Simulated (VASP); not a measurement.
# Lattice of Ba2CaMoO6 across functionals and dispersion corrections

Aim: relax Ba2CaMoO6 at several levels and hold each cell against experiment. The levels: LDA, PBEsol, r2SCAN, r2SCAN + rVV10, BLYP + D3(BJ), optB88-vdW and PBEsol + D3(BJ). The start is a cell from a database of measured crystal structures.

Main program and level: VASP 6.6.1; LDA; plane waves and PAW (Ba_sv, Ca_sv, Mo_sv, O), in the first sound run; inputs show where later runs differ.

Experimental background.

“Low Temperature Structural Phase Transition in the Perovskite Ba2CaMoO6” (2020, arxiv:2011.00103) reports for Ba2CaMoO6, cubic rock-salt-ordered double perovskite, by synchrotron X-ray and TOF neutron powder diffraction, Rietveld (solid-state synthesised powder, 300 K): lattice constant a (cubic cell a) 8.37823 ± 5e-06 Å.

Report form: the programs' logs are mostly left out.

### 1. Starting point

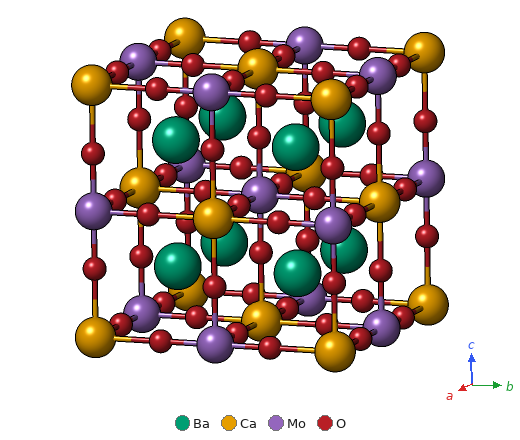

The starting structure, seen slightly off an axis (barium teal, calcium orange, molybdenum purple, oxygen red). This picture shows the conventional cell, with its axes. Some periodic images of atoms are drawn too.

### 2. Relaxation with LDA

Properties are meant for the cell that this level of theory prefers, so cell and atoms are relaxed first (ISIF = 3) until forces and stress are small; EDIFFG sets the threshold. LDA, the lowest rung, knows the local density alone.

The input, INCAR:

```
SYSTEM = Ba2CaMoO6
PREC = Accurate
ENCUT = 560
EDIFF = 1E-06
NELM = 100
ISMEAR = -1
SIGMA = 0.05
LREAL = .FALSE.
ALGO = Normal
GGA = CA
NBANDS = 50
LASPH = .TRUE.
LORBIT = 11
LWAVE = .FALSE.
LCHARG = .FALSE.
KPAR = 8
IBRION = 2
NSW = 60
ISIF = 3
EDIFFG = -0.01
```

The input, POSCAR:

```
Ba2CaMoO6
1.0
    0.0000000000      4.1900565000      4.1900565000
    4.1900565000      0.0000000000      4.1900565000
    4.1900565000      4.1900565000      0.0000000000
Ba Ca Mo O
2 1 1 6
Direct
    0.2500000000      0.2500000000      0.2500000000
    0.7500000000      0.7500000000      0.7500000000
    0.0000000000      0.0000000000      0.0000000000
    0.5000000000      0.5000000000      0.5000000000
    0.7281400000      0.2718600000      0.2718600000
    0.2718600000      0.7281400000      0.2718600000
    0.2718600000      0.7281400000      0.7281400000
    0.7281400000      0.2718600000      0.7281400000
    0.2718600000      0.2718600000      0.7281400000
    0.7281400000      0.7281400000      0.2718600000
```

The input, KPOINTS:

```
Automatic mesh
0
Gamma
4 4 4
0 0 0
```

Potentials, in the order of the species: Ba_sv, Ca_sv, Mo_sv and O (PBE family, release 64).

Started as:

```sh
$ mpirun -np 8 vasp_std
```

Elapsed: 35 s, on 8 MPI ranks of Intel Xeon 6975P-C (Granite Rapids), shared host; peak memory 2.7 GiB.

This run has no spin polarisation, although Mo can carry a moment. The gap is read on the k-mesh alone, so it is an upper bound where the band edges lie off the mesh. Harder data sets than Ba_sv exist (the GW ones), and pressures, volumes and forces can shift noticeably with them. The PAW data sets were made with PBE, though LDA sets exist; this is a small mismatch. The run keeps the 48 symmetry operations of its start, so it cannot find a distortion of lower symmetry.

Relaxation path:

```tsv
step	energy less that of the first step (eV)	largest force (eV/Å)	pressure (GPa)	volume (Å³)
1	0.0000	0.2476	-3.68	147.13
2	-0.0450	0.4227	3.02	140.05
3	-0.0617	0.3671	0.59	142.41
4	-0.0622	0.3507	-0.43	141.91
5	-0.0718	0.0003	0.02	142.16
```

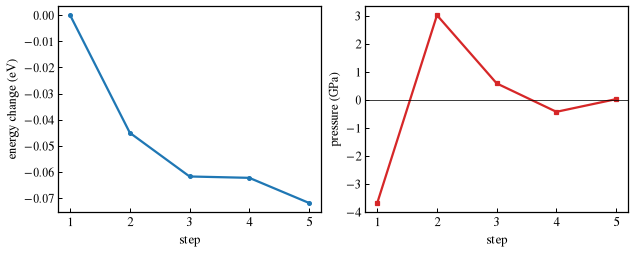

Energy and pressure along the relaxation.

```tsv
conventional cell, symmetrised	before	after	change
a (Å)	8.380	8.285	-1.1 %
b (Å)	8.380	8.285	-1.1 %
c (Å)	8.380	8.285	-1.1 %
volume (Å³/atom)	14.71	14.22	-3.4 %
```

The atoms that moved most (Å, as changes of fractional coordinates times the final cell):

```tsv
atom	dx	dy	dz	length
O7	0.017	0.000	0.000	0.017
O8	0.000	0.017	0.000	0.017
O10	0.000	0.000	0.017	0.017
O5	-0.017	0.000	0.000	0.017
O9	0.000	0.000	-0.017	0.017
O6	0.000	-0.017	0.000	0.017
```

The relaxed structure:

```xyz
10
Lattice="0.0000 4.1423 4.1423 4.1423 0.0000 4.1423 4.1423 4.1423 0.0000" Properties=species:S:1:pos:R:3 pbc="T T T"
Ba    2.0712    2.0712    2.0712
Ba    6.2135    6.2135    6.2135
Ca    0.0000    0.0000    0.0000
Mo    4.1423    4.1423    4.1423
O     2.2349    4.1423    4.1423
O     4.1423    2.2349    4.1423
O     6.0498    4.1423    4.1423
O     4.1423    6.0498    4.1423
O     4.1423    4.1423    2.2349
O     4.1423    4.1423    6.0498
```

Numbers from this step:

```yaml
electrons: 80
bands: 50
irreducible_k_points: 8
symmetry_operations: 48
free_energy_toten: -81.6425 eV
fermi_energy: 3.847 eV
pressure: 0.02329 GPa
metallic: no
valence_top_at_k: 0, 0, 0
conduction_bottom_at_k: 0.5, 0.5, 0
least_direct_gap_at_k: 0.5, 0.5, 0
scf_cycles_over_all_ionic_steps: 48
gap_on_the_k_mesh: 2.118 eV
least_direct_gap_on_the_k_mesh: 2.199 eV
```

It ends with forces under 0.001 eV/Å and a pressure of 0.02 GPa. The volume lies -3.4 % from that of the database's start, which holds the thermal and zero-point expansion of its experiment. LDA is known to overbind. The conventional cell has a = 8.285 Å.

### 3. Relaxation with PBEsol

This step: PBEsol; plane waves and PAW (Ba_sv, Ca_sv, Mo_sv, O) (VASP 6.6.1).

PBEsol restores the gradient expansion of exchange and is tuned for the cells of solids.

Changes to INCAR since step 2:

```diff
@@ -9,3 +9,3 @@
 ALGO = Normal
-GGA = CA
+GGA = PS
 NBANDS = 50
```

POSCAR is that of step 2.

KPOINTS is that of step 2.

Started as:

```sh
$ mpirun -np 8 vasp_std
```

Elapsed: 45 s, on 8 MPI ranks; peak memory 3.2 GiB; 5.7 min of CPU time.

The PAW data sets were made with PBE, which is usual practice but a small mismatch for other functionals.

Step by step:

```tsv
step	energy less that of the first step (eV)	largest force (eV/Å)	pressure (GPa)	volume (Å³)
1	0.0000	0.3431	0.01	147.13
2	-0.0030	0.2754	-1.30	147.14
3	-0.0093	0.0009	-0.73	147.13
4	-0.0109	0.0021	0.33	145.84
5	-0.0113	0.0007	-0.01	146.24
```

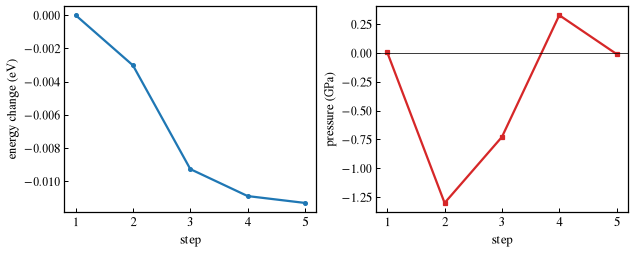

Energy and pressure along the relaxation.

```tsv
conventional cell, symmetrised	before	after	change
a (Å)	8.380	8.363	-0.2 %
b (Å)	8.380	8.363	-0.2 %
c (Å)	8.380	8.363	-0.2 %
volume (Å³/atom)	14.71	14.62	-0.6 %
```

The atoms that moved most (Å, as changes of fractional coordinates times the final cell):

```tsv
atom	dx	dy	dz	length
O6	0.000	-0.011	0.000	0.011
O5	-0.011	0.000	0.000	0.011
O9	0.000	0.000	-0.011	0.011
O8	0.000	0.011	0.000	0.011
O10	0.000	0.000	0.011	0.011
O7	0.011	0.000	0.000	0.011
```

The relaxed structure:

```xyz
10
Lattice="0.0000 4.1817 4.1817 4.1817 0.0000 4.1817 4.1817 4.1817 0.0000" Properties=species:S:1:pos:R:3 pbc="T T T"
Ba    2.0908    2.0908    2.0908
Ba    6.2725    6.2725    6.2725
Ca    0.0000    0.0000    0.0000
Mo    4.1817    4.1817    4.1817
O     2.2626    4.1817    4.1817
O     4.1817    2.2626    4.1817
O     6.1007    4.1817    4.1817
O     4.1817    6.1007    4.1817
O     4.1817    4.1817    2.2626
O     4.1817    4.1817    6.1007
```

Numbers from this step:

```yaml
free_energy_toten: -76.9969 eV
fermi_energy: 3.896 eV
pressure: -0.009063 GPa
scf_cycles_over_all_ionic_steps: 46
gap_on_the_k_mesh: 2.100 eV
least_direct_gap_on_the_k_mesh: 2.177 eV
```

It ends at 14.62 Å³/atom, -0.6 % from the start, with -0.01 GPa left. The conventional cell has a = 8.363 Å.

### 4. Relaxation with r2SCAN

This step: r2SCAN; plane waves and PAW (Ba_sv, Ca_sv, Mo_sv, O) (VASP 6.6.1).

r2SCAN adds the kinetic-energy density, costs more than a GGA and is run with LASPH.

Changes to INCAR since step 3:

```diff
@@ -9,5 +9,5 @@
 ALGO = Normal
-GGA = PS
+METAGGA = R2SCAN
+LASPH = .TRUE.
 NBANDS = 50
-LASPH = .TRUE.
 LORBIT = 11
```

POSCAR is that of step 3.

KPOINTS is that of step 3.

Started as:

```sh
$ mpirun -np 8 vasp_std
```

Run time: 2 min. Hardware: 8 MPI ranks; peak memory 3.4 GiB.

Step by step:

```tsv
step	energy less that of the first step (eV)	largest force (eV/Å)	pressure (GPa)	volume (Å³)
1	0.0000	0.2942	2.45	147.13
2	0.0320	0.6245	-3.34	151.98
3	-0.0180	0.0688	0.17	148.91
4	-0.0180	0.0620	0.21	148.87
5	-0.0187	0.0035	0.03	149.27
```

```tsv
conventional cell, symmetrised	before	after	change
a (Å)	8.380	8.421	+0.5 %
b (Å)	8.380	8.421	+0.5 %
c (Å)	8.380	8.421	+0.5 %
volume (Å³/atom)	14.71	14.93	+1.5 %
```

The relaxed structure:

```
Ba Ca Mo O
1.0
     0.00000    4.21029    4.21029
     4.21029    0.00000    4.21029
     4.21029    4.21029    0.00000
Ba Ca Mo O
2 1 1 6
Direct
  0.25000 0.25000 0.25000
  0.75000 0.75000 0.75000
  0.00000 0.00000 0.00000
  0.50000 0.50000 0.50000
  0.72846 0.27154 0.27154
  0.27154 0.72846 0.27154
  0.27154 0.72846 0.72846
  0.72846 0.27154 0.72846
  0.27154 0.27154 0.72846
  0.72846 0.72846 0.27154
```

It ends at 14.93 Å³/atom, +1.5 % from the start, with 0.03 GPa left. The conventional cell has a = 8.421 Å.

### 5. Relaxation with r2SCAN + rVV10

This step: r2SCAN with rVV10; plane waves and PAW (Ba_sv, Ca_sv, Mo_sv, O) (VASP 6.6.1).

LUSE_VDW switches on a nonlocal correlation term for dispersion.

Changes to INCAR since step 4:

```diff
@@ -10,2 +10,6 @@
 METAGGA = R2SCAN
+LUSE_VDW = .TRUE.
+IVDW_NL = 2
+BPARAM = 11.95
+CPARAM = 0.0093
 LASPH = .TRUE.
```

POSCAR is that of step 4.

KPOINTS is that of step 4.

Started as:

```sh
$ mpirun -np 8 vasp_std
```

Run time: 9.1 min. Hardware: 8 MPI ranks; peak memory 6.5 GiB.

The steps of the relaxation:

```tsv
step	energy less that of the first step (eV)	largest force (eV/Å)	pressure (GPa)	volume (Å³)
1	0.0000	0.3171	1.27	147.13
2	0.0179	0.4763	-2.43	149.63
3	-0.0087	0.0184	-0.12	148.02
4	-0.0087	0.0241	-0.09	148.01
5	-0.0089	0.0049	0.02	147.82
```

```tsv
conventional cell, symmetrised	before	after	change
a (Å)	8.380	8.393	+0.2 %
b (Å)	8.380	8.393	+0.2 %
c (Å)	8.380	8.393	+0.2 %
volume (Å³/atom)	14.71	14.78	+0.5 %
```

The relaxed structure:

```xyz
10
Lattice="0.0000 4.1967 4.1967 4.1967 0.0000 4.1967 4.1967 4.1967 0.0000" Properties=species:S:1:pos:R:3 pbc="T T T"
Ba    2.0983    2.0983    2.0983
Ba    6.2950    6.2950    6.2950
Ca    0.0000    0.0000    0.0000
Mo    4.1967    4.1967    4.1967
O     2.2755    4.1967    4.1967
O     4.1967    2.2755    4.1967
O     6.1179    4.1967    4.1967
O     4.1967    6.1179    4.1967
O     4.1967    4.1967    2.2755
O     4.1967    4.1967    6.1179
```

It ends at 14.78 Å³/atom, +0.5 % from the start, with 0.02 GPa left. The conventional cell has a = 8.393 Å. Against plain r2SCAN, the dispersion term moves a by -0.3 %.

### 6. Relaxation with BLYP + D3(BJ)

This step: BLYP with D3(BJ); plane waves and PAW (Ba_sv, Ca_sv, Mo_sv, O) (VASP 6.6.1).

BLYP comes from molecular chemistry and underbinds dense solids. A dispersion term adds the long-range attraction that semilocal functionals lack. D3 with Becke-Johnson damping keeps a finite attraction at short range.

The input, INCAR:

```
SYSTEM = Ba2CaMoO6
PREC = Accurate
ENCUT = 560
EDIFF = 1E-06
NELM = 100
ISMEAR = -1
SIGMA = 0.05
LREAL = .FALSE.
ALGO = Normal
GGA = B5
ALDAX = 1
AGGAX = 1
AGGAC = 1
ALDAC = 0
IVDW = 12
VDW_S6 = 1
VDW_S8 = 2.6996
VDW_A1 = 0.4298
VDW_A2 = 4.2359
NBANDS = 50
LASPH = .TRUE.
LORBIT = 11
LWAVE = .FALSE.
LCHARG = .FALSE.
KPAR = 8
IBRION = 2
NSW = 60
ISIF = 3
EDIFFG = -0.01
```

POSCAR is that of step 5.

KPOINTS is that of step 5.

Started as:

```sh
$ mpirun -np 8 vasp_std
```

Wall time 1.8 min (8 MPI ranks); peak memory 3.4 GiB; 14 min of CPU time.

It ends at 15.03 Å³/atom, +2.2 % from the start, with 0.00 GPa left. The conventional cell has a = 8.440 Å.

### 7. Relaxation with optB88-vdW

This step: optB88-vdW; plane waves and PAW (Ba_sv, Ca_sv, Mo_sv, O) (VASP 6.6.1).

optB88-vdW pairs nonlocal correlation with a B88-type exchange refitted to the binding of molecular dimers.

The input, INCAR:

```
SYSTEM = Ba2CaMoO6
PREC = Accurate
ENCUT = 560
EDIFF = 1E-06
NELM = 100
ISMEAR = -1
SIGMA = 0.05
LREAL = .FALSE.
ALGO = Normal
GGA = BO
AGGAC = 0
LUSE_VDW = .TRUE.
PARAM1 = 0.1833333333
PARAM2 = 0.22
LASPH = .TRUE.
NBANDS = 50
LORBIT = 11
LWAVE = .FALSE.
LCHARG = .FALSE.
KPAR = 8
IBRION = 2
NSW = 60
ISIF = 3
EDIFFG = -0.01
```

POSCAR is that of step 6.

KPOINTS is that of step 6.

Started as:

```sh
$ mpirun -np 8 vasp_std
```

Run time: 8.7 min. Hardware: 8 MPI ranks; peak memory 7.3 GiB; 69 min of CPU time.

It ends at 14.99 Å³/atom, +1.9 % from the start, with 0.02 GPa left. The conventional cell has a = 8.433 Å.

### 8. Relaxation with PBEsol + D3(BJ)

This step: PBEsol with D3(BJ); plane waves and PAW (Ba_sv, Ca_sv, Mo_sv, O) (VASP 6.6.1).

Changes to INCAR since step 7:

```diff
@@ -9,9 +9,6 @@
 ALGO = Normal
-GGA = BO
-AGGAC = 0
-LUSE_VDW = .TRUE.
-PARAM1 = 0.1833333333
-PARAM2 = 0.22
+GGA = PS
+IVDW = 12
+NBANDS = 50
 LASPH = .TRUE.
-NBANDS = 50
 LORBIT = 11
```

POSCAR is that of step 7.

KPOINTS is that of step 7.

Started as:

```sh
$ mpirun -np 8 vasp_std
```

The job ended after 41 s (8 MPI ranks; peak memory 3.4 GiB).

It ends at 14.31 Å³/atom, -2.8 % from the start, with 0.01 GPa left. The conventional cell has a = 8.302 Å. Against plain PBEsol, the dispersion term moves a by -0.7 %.

### 9. The cells as a table

This step: relaxed cells at several levels; plane waves and PAW (VASP 6.6.1).

This step runs nothing: it gathers the runs above.

Lengths are those of the conventional cell; cost is the wall time of each run, as given at its step, times its ranks, without the set-up around it. Results by level, by row:

```tsv
level	volume (Å³/atom)	change from the start (%)	a (Å)	cost (core minutes)
LDA	14.22	-3.4	8.285	4.67
PBEsol	14.62	-0.6	8.363	6
r2SCAN	14.93	1.5	8.421	16.4
r2SCAN + rVV10	14.78	0.5	8.393	72.9
BLYP + D3(BJ)	15.03	2.2	8.44	14.7
optB88-vdW	14.99	1.9	8.433	69.7
PBEsol + D3(BJ)	14.31	-2.8	8.302	5.47
```

### 10. Results

| Item | Value |
| --- | --- |
| volume, LDA | 14.22 Å³/atom |
| volume, PBEsol | 14.62 Å³/atom |
| volume, r2SCAN | 14.93 Å³/atom |
| volume, r2SCAN + rVV10 | 14.78 Å³/atom |
| volume, BLYP + D3(BJ) | 15.03 Å³/atom |
| volume, optB88-vdW | 14.99 Å³/atom |
| volume, PBEsol + D3(BJ) | 14.31 Å³/atom |

In words: For Ba2CaMoO6 the levels give volumes between 14.22 Å³/atom (LDA) and 15.03 Å³/atom (BLYP + D3(BJ)), a spread of 5.7 %, while the cost of the finished runs spans a factor of 16. Within 1 % of experiment on every length: PBEsol, r2SCAN, r2SCAN + rVV10, BLYP + D3(BJ), optB88-vdW and PBEsol + D3(BJ). The nearest, PBEsol, is among the cheap ones. Thermal and zero-point expansion, often some tenths of a per cent in length, bear on this order: with the measured lengths lowered by an assumed 0.4 % the nearest is still PBEsol. The costs hold the number of ionic steps as well as the price of the functional. Adding rVV10 to r2SCAN changes the volume by -1.0 % (a by -0.3 %). Adding D3(BJ) to PBEsol changes the volume by -2.2 % (a by -0.7 %). Within 0.02 Å all end in space group Fm-3m; the runs can't lower the symmetry of the start. Magnetism was not tested. Each is a single relaxation on the plane waves of the start cell, so larger changes of volume carry a basis-set error that was not tested here.

Comparison with the measured values:

| quantity | measured | LDA | PBEsol | r2SCAN | r2SCAN + rVV10 | BLYP + D3(BJ) | optB88-vdW | PBEsol + D3(BJ) |
| --- | --- | --- | --- | --- | --- | --- | --- | --- |
| lattice constant a (Å) | 8.37823 | 8.285 (-1.1 %) | 8.363 (-0.2 %) | 8.421 (+0.5 %) | 8.393 (+0.2 %) | 8.440 (+0.7 %) | 8.433 (+0.7 %) | 8.302 (-0.9 %) |

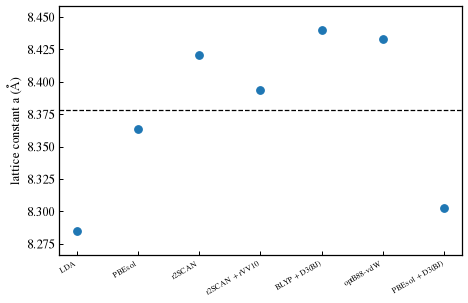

The lattice constant a by level; the dashed line is the measured value.

Measured values from arxiv:2011.00103 (2020).

**Verdict.** For the lattice constant a, of the levels listed nearest comes PBEsol (-0.2 %, good agreement) and farthest LDA (-1.1 %, fair agreement). The grades are ours: good and fair within 0.7 and 1.5 % for the lattice constant a. For lattice constants the calculation has a static lattice, without zero-point motion or thermal expansion (measured at up to 300 K).

[Lines on the potential files, build, host, timing and source positions are cut from VASP's logs without a mark.]

[Logs are printed without paths, hosts, clocks, repeated set-up lines and the standing remarks that a program may print on its own settings, such as how far it seeks lower states.]

[Hosts, paths, dates, database ids (printed as entryN), source tags and the programs' standing remarks are cut or masked in the printed files.]

[A measured line is paired with the nearest computed mode of its activity, which favours agreement.]

[In band tables of VASP the shares of atoms and orbitals are scaled to a sum of 1 inside the atoms' spheres.]
